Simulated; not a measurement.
## Run report: Ga$_{15}$SiN$_{16}$, field-gradient calculation (part 1 of 3)

The run: field-gradient calculation of Ga$_{15}$SiN$_{16}$ (defect cell, 32 atoms in the cell). Method and program: DFT, PBE, plane waves, PAW, spin-polarised.

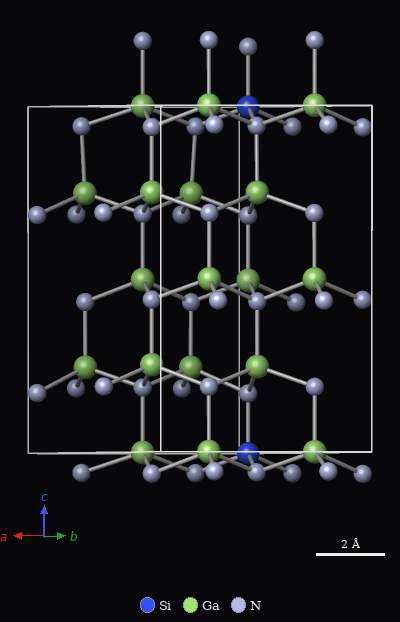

**Figure 1.** The structure (ball-and-stick view of the cell of the calculation, seen at an oblique angle; bonded neighbours outside the cell are drawn too). An atom can appear more than once, as a periodic image. Near neighbours in the periodic cell (some may lie outside the picture): Si has 4 N at 1.79 Å; Ga has 4 N at 1.94 to 2.01 Å; N has 3 Ga at 2.00 to 2.01 Å and 1 Si at 1.79 Å; N has 4 Ga at 1.94 to 1.97 Å.

**Input**
```yaml
crystal:
  lattice:
    - [6.36, 0.0, 0.0]
    - [-3.18, 5.507921568, 0.0]
    - [0.0, 0.0, 10.332]
  atoms:
    - { symbol: Si, position: [0.1666666667, 0.3333333333, -0.0006005426], spin: 1.0 }
    - { symbol: Ga, position: [0.1666666667, 0.3333333333, 0.4984744635] }
    - { symbol: Ga, position: [0.1657625938, 0.8328812969, 0.0012500803] }
    - { symbol: Ga, position: [0.1676332418, 0.8338166209, 0.5000603152] }
    - { symbol: Ga, position: [0.6671187031, 0.3342374062, 0.0012500803] }
    - { symbol: Ga, position: [0.6661833791, 0.3323667582, 0.5000603152] }
    - { symbol: Ga, position: [0.6671187031, 0.8328812969, 0.0012500803] }
    - { symbol: Ga, position: [0.6661833791, 0.8338166209, 0.5000603152] }
    - { symbol: Ga, position: [0.3337402534, 0.1662597466, 0.2479236406] }
    - { symbol: Ga, position: [0.331806692, 0.168193308, 0.750159387] }
    - { symbol: Ga, position: [0.3337402534, 0.6674805069, 0.2479236406] }
    - { symbol: Ga, position: [0.331806692, 0.6636133839, 0.750159387] }
    - { symbol: Ga, position: [0.8325194931, 0.1662597466, 0.2479236406] }
    - { symbol: Ga, position: [0.8363866161, 0.168193308, 0.750159387] }
    - { symbol: Ga, position: [0.8333333333, 0.6666666667, 0.2525423432] }
    - { symbol: Ga, position: [0.8333333333, 0.6666666667, 0.7500368899] }
    - { symbol: "N", position: [0.1666666667, 0.3333333333, 0.1723723301] }
    - { symbol: "N", position: [0.1666666667, 0.3333333333, 0.6858932788] }
    - { symbol: "N", position: [0.1653341578, 0.8326670789, 0.1889230022] }
    - { symbol: "N", position: [0.1683382434, 0.8341691217, 0.6903190452] }
    - { symbol: "N", position: [0.6673329211, 0.3346658422, 0.1889230022] }
    - { symbol: "N", position: [0.6658308783, 0.3316617566, 0.6903190452] }
    - { symbol: "N", position: [0.6673329211, 0.8326670789, 0.1889230022] }
    - { symbol: "N", position: [0.6658308783, 0.8341691217, 0.6903190452] }
    - { symbol: "N", position: [0.3327994504, 0.1672005496, 0.436094886] }
    - { symbol: "N", position: [0.3199379553, 0.1800620447, 0.9430473791] }
    - { symbol: "N", position: [0.3327994504, 0.6655989008, 0.436094886] }
    - { symbol: "N", position: [0.3199379553, 0.6398759106, 0.9430473791] }
    - { symbol: "N", position: [0.8344010992, 0.1672005496, 0.436094886] }
    - { symbol: "N", position: [0.8601240894, 0.1800620447, 0.9430473791] }
    - { symbol: "N", position: [0.8333333333, 0.6666666667, 0.4408446983] }
    - { symbol: "N", position: [0.8333333333, 0.6666666667, 0.9387177341] }
magnetization:
  spin_polarized: true
kpoints:
  mp_grid: { grid: [4, 4, 2] }
scf:
  occupations: { method: fermi_dirac, width: 0.01 }
  eigensolver: { kind: davidson }
hamiltonian:
  xc: pbe
  pseudopotentials: { kind: paw }
output:
  forces: true
  stress: true
  populations: true
  efg:
    quadrupole_moments_barn: { Ga: 0.107, "N": 0.02044 }
    contact_densities: true
  write_density: true
  write_potential: true
  elf: true
  volumetric_format: npy
```

Run as:
```bash
dft run input.yaml --threads 4 --pin off --max-ram 10240MiB --backend cpu --events-out ev --progress --plain --runs-dir out
```

**Output**
```
Engine: dft, aarch64-unknown-linux-gnu
Pseudopotentials: kind: paw
Pseudopotential: Si, paw, valence charge 4, recommended cutoff 420 eV (normal), Si.paw
Pseudopotential: Ga, paw, valence charge 13, recommended cutoff 420 eV (normal), Ga.paw
Pseudopotential: N, paw, valence charge 5, recommended cutoff 420 eV (normal), N.paw
Functional definition: PBE
  parameter kappa = 0.804
  parameter beta = 0.06672455060314922
  exchange = pbe_x(kappa = kappa, mu = beta*pi^2/3)
  correlation = pbe_c(beta = beta)
Crystal: 32 atoms, lattice volume = 361.934 Å³
Basis set: ecut = 420 eV, 7067 PW (Γ), exchange–correlation on 90×90×144 points (8 copies of the dense FFT grid, shifted against one another)
Bands: 172, of which v1, the nominal top of the filled ones, is band 140 counted from 1 (139 counted from 0)
Symmetry: 6 space group operations
Space group: P3m1 (ITA 156), of the structure as read, at distance tolerance 7.1e-5 Å
Magnetic group: BNS 156.49 (UNI 1279), of the structure as read, at distance tolerance 7.1e-5 Å
k-points: 8 of 32 (time reversal used)
Non-local potential: Si, projectors of the file, l = 0: 2, l = 1: 2, l = 2: 2
Non-local potential: Ga, projectors of the file, l = 0: 2, l = 1: 2, l = 2: 3, l = 3: 1
Non-local potential: N, projectors of the file, l = 0: 2, l = 1: 2, l = 2: 1
PAW form: soft (Blöchl's): semilocal exchange-correlation on the pseudo side does not see the compensation charge
PAW one-centre angular grid: Si, 110 points (default); XC on 64 Gauss nodes
PAW one-centre angular grid: Ga, 590 points (default); XC on 64 Gauss nodes
PAW one-centre angular grid: N, 110 points (default); XC on 64 Gauss nodes
Initial density: superposition of atomic densities (chi_scale 0.1, normalization cell, long waves kept (reshape's long-wave potential 0.24 eV rms))
Starting moments: Σ|m| = 1 μB on 1 of 32 sites
Initial wavefunctions: pseudopotential atomic-orbital guess
Functional: x = pbe(κ = 0.804, μ = 0.2195149727645171), c = pbe(β = 0.06672455060314922)
iter 1 solved again at ethr=1.54e-2 eV; its pass at ethr=1.00e-1 eV (dr2=4.31e1 eV) is discarded
SCF iter   1: F=—  HF=-63550.538107 eV  |F-HF|=—  |Δ(HF+E_count)|=         —  Δρ=5.43e-2 (↑5.43e-2 ↓5.40e-2)  dr2=4.33e1  dr2_m=8.21e-2  M=0.060 μB ∫|m|=0.203 μB  β_m=0.30  ethr=1.54e-2  ⟨swp⟩=3.2  Hψ=13448  notcnv=0
preconditioner: auto → Resta (q_TF=auto, 2.612 Å⁻¹)  ε∞=4.7  [insulator: Δε(μ)=0.248 eV  Ē_g=16.880 eV  σ=0.010 eV  W_gap=0.67  n_scr=110 (ndim 8)  ℏωp=32.6 eV  f_vac=0.000  D(μ)=4.23/eV (n_scr^D=22)  ε∞_Penn≈4.7]
spin=Collinear: Resta preconditioning applied to the charge; magnetization (m = ρ↑ − ρ↓) channel mixes plain (no charge-response kernel on spin).
SCF iter   2: F=—  HF=-63541.828229 eV  |F-HF|=—  |Δ(HF+E_count)|=    8.71e0  Δρ=3.15e-2 (↑3.15e-2 ↓3.12e-2)  dr2=1.35e1  dr2_m=4.19e-2  M=0.061 μB ∫|m|=0.175 μB  β_m=0.30  ethr=1.54e-2  ⟨swp⟩=3.9  Hψ=5652  notcnv=0  defer=7
SCF iter   3: F=—  HF=-63539.016073 eV  |F-HF|=—  |Δ(HF+E_count)|=    2.81e0  Δρ=1.48e-2 (↑1.48e-2 ↓1.48e-2)  dr2=1.64e0  dr2_m=2.15e-2  M=0.000 μB ∫|m|=0.151 μB  β_m=0.30  ethr=4.83e-3  ⟨swp⟩=5.9  Hψ=7147  notcnv=0  defer=4
SCF iter   4: F=—  HF=-63538.847717 eV  |F-HF|=—  |Δ(HF+E_count)|=   1.68e-1  Δρ=5.33e-3 (↑5.33e-3 ↓5.33e-3)  dr2=4.16e-1  dr2_m=1.12e-2  M=0.002 μB ∫|m|=0.122 μB  β_m=0.30  ethr=5.88e-4  ⟨swp⟩=5.1  Hψ=6482  notcnv=0  defer=1
SCF iter   5: F=—  HF=-63538.823538 eV  |F-HF|=—  |Δ(HF+E_count)|=   2.42e-2  Δρ=2.85e-3 (↑2.68e-3 ↓2.85e-3)  dr2=5.07e-2  dr2_m=6.09e-3  M=0.000 μB ∫|m|=0.094 μB  β_m=0.30  ethr=1.49e-4  ⟨swp⟩=4.8  Hψ=5914  notcnv=0
SCF iter   6: F=—  HF=-63538.858511 eV  |F-HF|=—  |Δ(HF+E_count)|=   3.50e-2  Δρ=1.91e-3 (↑1.78e-3 ↓1.91e-3)  dr2=2.56e-2  dr2_m=3.38e-3  M=0.000 μB ∫|m|=0.073 μB  β_m=0.30  ethr=1.82e-5  ⟨swp⟩=5.8  Hψ=8799  notcnv=0  defer=2
SCF iter   7: F=—  HF=-63538.865846 eV  |F-HF|=—  |Δ(HF+E_count)|=   7.34e-3  Δρ=1.18e-3 (↑1.18e-3 ↓1.16e-3)  dr2=6.02e-3  dr2_m=1.92e-3  M=0.000 μB ∫|m|=0.057 μB  β_m=0.30  ethr=9.19e-6  ⟨swp⟩=5.6  Hψ=7387  notcnv=0  defer=2
Mixer restart at iter 7: flushing history
spin-set hold released at iteration 7 (site moments contracting): the magnetisation degrees of freedom join the quasi-Newton model from the next iteration; the mixer history was flushed
SCF iter   8: F=—  HF=-63538.867469 eV  |F-HF|=—  |Δ(HF+E_count)|=   1.62e-3  Δρ=8.39e-4 (↑8.39e-4 ↓8.28e-4)  dr2=2.51e-3  dr2_m=1.09e-3  M=0.000 μB ∫|m|=0.045 μB  β_m=0.63  ethr=2.16e-6  ⟨swp⟩=4.8  Hψ=5716  notcnv=0  defer=14
iter 9 solved again at ethr=5.94e-8 eV; its pass at ethr=9.01e-7 eV (dr2=1.66e-4 eV) is discarded
SCF iter   9: F=—  HF=-63538.870705 eV  |F-HF|=—  |Δ(HF+E_count)|=   3.24e-3  Δρ=2.04e-4 (↑2.04e-4 ↓2.04e-4)  dr2=1.70e-4  dr2_m=6.90e-5  M=0.000 μB ∫|m|=0.013 μB  β_m=0.66  ethr=5.94e-8  ⟨swp⟩=3.1  Hψ=13019  notcnv=0  defer=1
SCF iter  10: F=—  HF=-63538.870925 eV  |F-HF|=—  |Δ(HF+E_count)|=   2.20e-4  Δρ=9.18e-5 (↑9.09e-5 ↓9.18e-5)  dr2=5.02e-5  dr2_m=1.43e-5  M=0.000 μB ∫|m|=0.006 μB  β_m=0.63  ethr=5.94e-8  ⟨swp⟩=4.0  Hψ=8371  notcnv=0
SCF iter  11: F=—  HF=-63538.870790 eV  |F-HF|=—  |Δ(HF+E_count)|=   1.36e-4  Δρ=4.29e-5 (↑4.29e-5 ↓4.03e-5)  dr2=1.20e-5  dr2_m=3.41e-6  M=0.000 μB ∫|m|=0.003 μB  β_m=0.82  ethr=1.80e-8  ⟨swp⟩=3.7  Hψ=7132  notcnv=0
SCF iter  12: F=—  HF=-63538.870808 eV  |F-HF|=—  |Δ(HF+E_count)|=   1.90e-5  Δρ=1.04e-5 (↑9.96e-6 ↓1.04e-5)  dr2=1.35e-6  dr2_m=8.20e-8  M=0.000 μB ∫|m|=0.001 μB  β_m=0.86  ethr=4.30e-9  ⟨swp⟩=3.9  Hψ=6086  notcnv=0
SCF iter  13: F=—  HF=-63538.870809 eV  |F-HF|=—  |Δ(HF+E_count)|=   8.94e-7  Δρ=4.75e-6 (↑4.66e-6 ↓4.75e-6)  dr2=3.37e-7  dr2_m=4.59e-9  M=0.000 μB ∫|m|=0.000 μB  β_m=0.79  ethr=4.82e-10  ⟨swp⟩=3.5  Hψ=6677  notcnv=0
SCF iter  14: F=—  HF=-63538.870809 eV  |F-HF|=—  |Δ(HF+E_count)|=   3.04e-9  Δρ=1.70e-6 (↑1.35e-6 ↓1.70e-6)  dr2=1.72e-8  dr2_m=3.24e-9  M=0.000 μB ∫|m|=0.000 μB  β_m=0.86  ethr=1.21e-10  ⟨swp⟩=3.5  Hψ=6227  notcnv=0
iter 15 closing phase opened: the close's accurate solve read whole_magnetization_residual=2.82e-10 eV against 2.79e-10 eV; the close is withheld, and while its budget lasts the loop goes on, solving accurately
SCF iter  15: F=-63538.870809 eV  HF=-63538.870809 eV  |F-HF|=4.72e-9  |Δ(HF+E_count)|=   5.23e-9  Δρ=5.53e-7 (↑5.26e-7 ↓5.53e-7)  dr2=2.53e-9  dr2_m=2.79e-10  M=-0.000 μB ∫|m|=0.000 μB  ethr=6.16e-12  ⟨swp⟩=4.0  Hψ=16814  notcnv=0
SCF iter  16: F=—  HF=-63538.870809 eV  |F-HF|=—  |Δ(HF+E_count)|=  2.91e-11  Δρ=5.56e-7 (↑5.29e-7 ↓5.56e-7)  dr2=2.56e-9  dr2_m=2.82e-10  M=-0.000 μB ∫|m|=0.000 μB  β_m=0.75  ethr=1.00e-12  ⟨swp⟩=1.0  Hψ=2752  notcnv=0
SCF iter  17: F=-63538.870809 eV  HF=-63538.870809 eV  |F-HF|=5.09e-11  |Δ(HF+E_count)|=   1.22e-9  Δρ=2.15e-7 (↑2.14e-7 ↓2.15e-7)  dr2=2.57e-10  dr2_m=7.36e-11  M=-0.000 μB ∫|m|=0.000 μB  ethr=2.83e-12 (applied; sched 1.00e-12)  ⟨swp⟩=5.0  Hψ=10539  notcnv=0
SCF 1 converged in 17 iterations: F = -63538.870809 eV  dr2 = 2.57e-10
  Residual-converged pass: the last iteration was solved by the pass's rule, and is the pass (adopted: true)  max |occ|·‖R‖ = 7.3e-9 eV (tolerance 1.0e-8 eV)  dr2=2.57e-10  dr2_m=7.36e-11  dr2_onsite=4.40e-10
  greatest PAW one-centre occupation: 0.995 electrons in one spin orbital (limit 2), on the Ga atom at site 12 (counted from 0), in its partial waves of l = 2
```

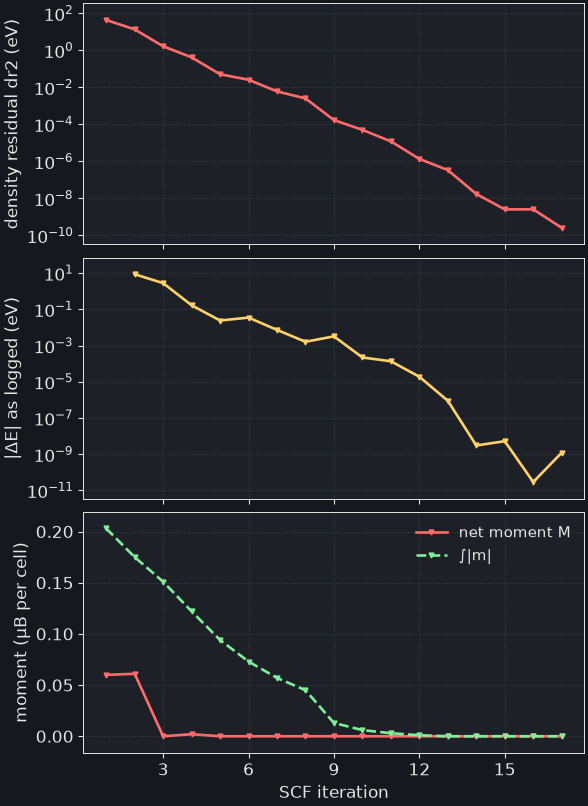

**Figure 2.** Convergence of the self-consistent field: density residual dr2, size of the energy change and magnetic moment against the SCF iteration. The residual falls almost steadily, with no more than small rises. The net moment stays at 0.0 μB per cell, and ∫|m| falls to zero.

```
WARN: the starting moments were not kept: the SCF closed with an absolute magnetisation of 1.4e-5 μB, where they sum to 1 μB in size (1 site). That is at most 0.1 of that sum. Measured as dr2_m measures the in/out step, that magnetisation stands 1.8e-11 eV from none, at or under the dr2_threshold of 1.0e-7 eV: it is no larger than a step whose dr2_m would equal this threshold. The system may hold no moment; this SCF shows only that its start led to no more than that. To try another start: raise the starting moments (crystal.atoms[].spin, magnetization.per_species, magnetization.initial_magnetization, or on a non-collinear deck that types none of these the spinor_matrix: blocks that start its atoms; where the total moment is fixed, keep their sum and leave initial_magnetization as it is; typed ones take the place of any that the run laid by itself, positive ones on a crystal's lanthanoids without a Hubbard term where scf.initial_density.shell_occupations: [] is typed) or, if the notice of its spin-set hold's release reads "site moments contracting" or "site moments show no strong build", lengthen the hold (scf.mixing.spin_hold: { on: { confirm: 4 } }). Each may lead to a state that holds a moment. A second SCF, from the converged charge density, with the starting moments and any scf.initial_density.shell_occupations laid on it anew, would have followed, and was not run: the deck does not ask for one (magnetization.retry_lost_moments is false, the default). To let it run, set magnetization.retry_lost_moments: true and run the deck again, where that key's refused combinations let it; where memory then withholds it, that run's warning says so.
SCF converged after 17 iterations
Magnetization: -0.0000 μB (139.5000 up, 139.5000 down)
Absolute magnetization: 0.0000 μB (∫|ρ↑−ρ↓|, with the PAW one-centre terms)
Spin contamination: 0.0000 ħ² per cell (⟨S²⟩ above its minimum at these occupations)
Per-site moments (μB) at R_I (Å): [(-8.57587776069842e-7, 0.736717155365952), (-1.8964456652246213e-9, 0.7987696198678349), (-4.641491693755339e-8, 0.7998532018100586), (-6.076293928671743e-10, 0.800366474760462), (-4.641491691129212e-8, 0.7998532018100586), (-6.076294220821372e-10, 0.8003664747604619), (-4.6414916841284157e-8, 0.7998532018100586), (-6.076292438657848e-10, 0.800366474760462), (-1.5029658927652673e-8, 0.7985639283492276), (-1.1936518556566774e-8, 0.7988266056942961), (-1.5029659426213288e-8, 0.7985639283492277), (-1.1936519109451483e-8, 0.7988266056942958), (-1.5029658887948285e-8, 0.7985639283492275), (-1.1936518548065492e-8, 0.798826605694296), (8.103502096549978e-9, 0.801563732553696), (3.3581600675502484e-9, 0.8025629258602667), (1.4527780056918023e-6, 0.7372017348037653), (4.093196264691024e-8, 0.7987696198678349), (-2.9121291551461277e-8, 0.7985639283492276), (7.946386168588423e-8, 0.8006701599238188), (-2.9121291509174894e-8, 0.7985639283492275), (7.946386168109974e-8, 0.8006701599238187), (-2.9121291623785552e-8, 0.7985639283492276), (7.946386163962224e-8, 0.8006701599238188), (4.258601580579266e-8, 0.8003591728475834), (1.46926837669371e-6, 0.7367171553659522), (4.2586015875446214e-8, 0.8003591728475832), (1.4692683766869684e-6, 0.736717155365952), (4.258601580399272e-8, 0.8003591728475833), (1.4692683766750115e-6, 0.736717155365952), (3.736964686953746e-8, 0.8003664747604619), (-4.9053182134043e-8, 0.8009263946451829)]
Free energy (F): -63538.870809 eV
Harris-Foulkes:  -63538.870809 eV  (|F-HF|=5.09e-11)
Internal energy: -63538.870790 eV  (E = F + TS)
E sigma→0 (E₀):  -63538.870800 eV
Entropy (-TS):   -0.000019 eV (-0.001 meV/atom)
Fermi energy:    13.309239 eV
--- Per-component energies (eV) ---
  E_band       = -42.444290
  E_kinetic    = 3891.074135
  E_local      = -29964.604772  (includes V_loc(G=0)·N_el)
  E_nonlocal   = 7186.111280
  E_hartree    = 13783.111933
  E_xc         = -2052.113577
  E_vxc        = -2141.655787  (∫ρ·V_xc dr)
  E_paw        = -32443.715508  (= ΣΔE_a)
  E_vpaw       = -6579.594060  (= ΣTr[D̂ρ^β])
  E_aug_tail   = 0.000474  (compensation charges beyond the density's cutoff)
  E_ewald      = -23938.734755
  E_smearing   = -0.000019  (= −TS)
  E_closure    = 0.000000  (closes the sum)
  Σ components = -63538.870809   (vs F -63538.870809, Δ=0.00e0)
```

Run time: the run behind this (32 atoms in its input) needed 89 s (wall time) on 4 threads of Arm Neoverse V2, with a peak memory of 1.9 GiB. The host was shared, and the program was a development build.
